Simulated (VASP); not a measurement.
# Neighbours in Pb₂Ir₂O₇, shell by shell

Pb₂Ir₂O₇, cubic, space group Fd3̄m (No. 227), a = 10.300 Å. Cell and atoms were relaxed with r²SCAN in VASP.

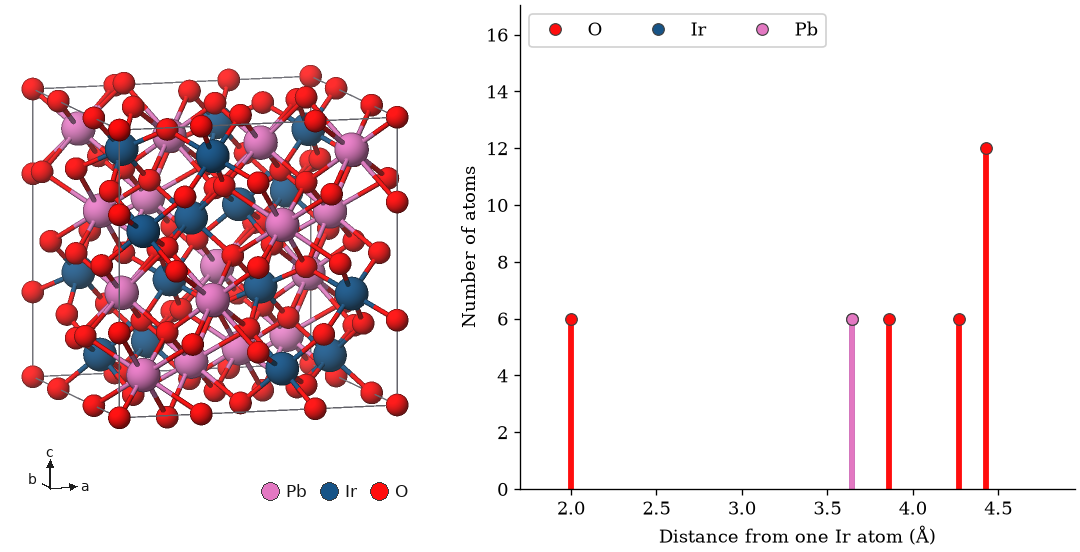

Counting outward from one Ir, the atoms come in shells: 6 O at 2.00 Å, 6 Ir at 3.64 Å, 6 Pb at 3.64 Å and 6 O at 3.86 Å. These are the distances at which a pair distribution function of the crystal peaks. The nearest other Ir atoms lie 3.64 Å away, 1.82 times as far as the first shell.

```
distance (Å)  element  atoms
       2.000        O      6
       3.642       Ir      6
       3.642       Pb      6
       3.859        O      6
       4.270        O      6
       4.431        O     12
```

Cost of the run (VASP, cell relaxation, r2SCAN, Ir2Pb2O7, 22 atoms, k-mesh 4×4×4, cutoff 520 eV): 7.9 min of wall time on 8 MPI ranks of Intel Xeon Platinum 8488C (Sapphire Rapids), shared host.
